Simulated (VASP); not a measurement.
# Band structure of AgCl, by element

AgCl (space group Fm3̄m, No. 225), with a = 5.545 Å. Computed with LDA and spin–orbit coupling in VASP (a plane-wave cutoff of 350 eV and 6 × 6 × 6 k-points). The size of the dots shows how much of each state lies on each element, as shares of the weight projected on atoms.

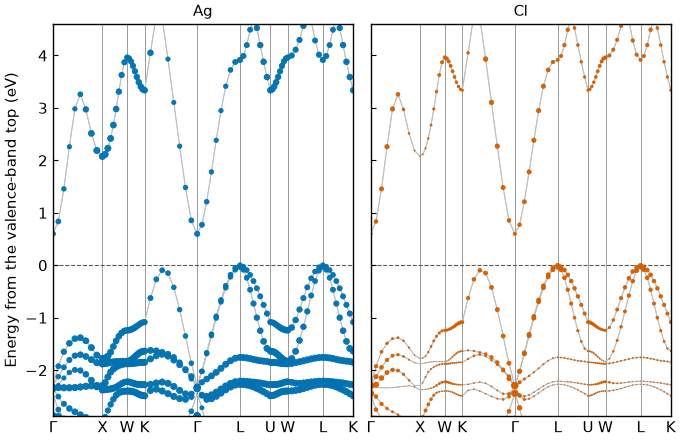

At the valence-band top, at L, 60 % of the weight lies on Ag and 40 % on Cl. At the conduction-band bottom, at Γ, 69 % of the weight lies on Ag and 31 % on Cl. Along this path the valence-band top lies at L and the conduction-band bottom at Γ. The gap between them is 0.60 eV and indirect; the smallest vertical gap is 2.72 eV, between Γ and K (about 11 % of the way from Γ). Gaps from LDA tend to fall short of measured ones, often by a third or more.

The run (VASP, SCF and bands, LDA, spin-orbit, AgCl, 2 atoms, k-mesh 6×6×6, cutoff 350 eV) took 22 s on 4 MPI ranks of Intel Xeon Platinum 8375C at 2.90GHz (Ice Lake), shared host.
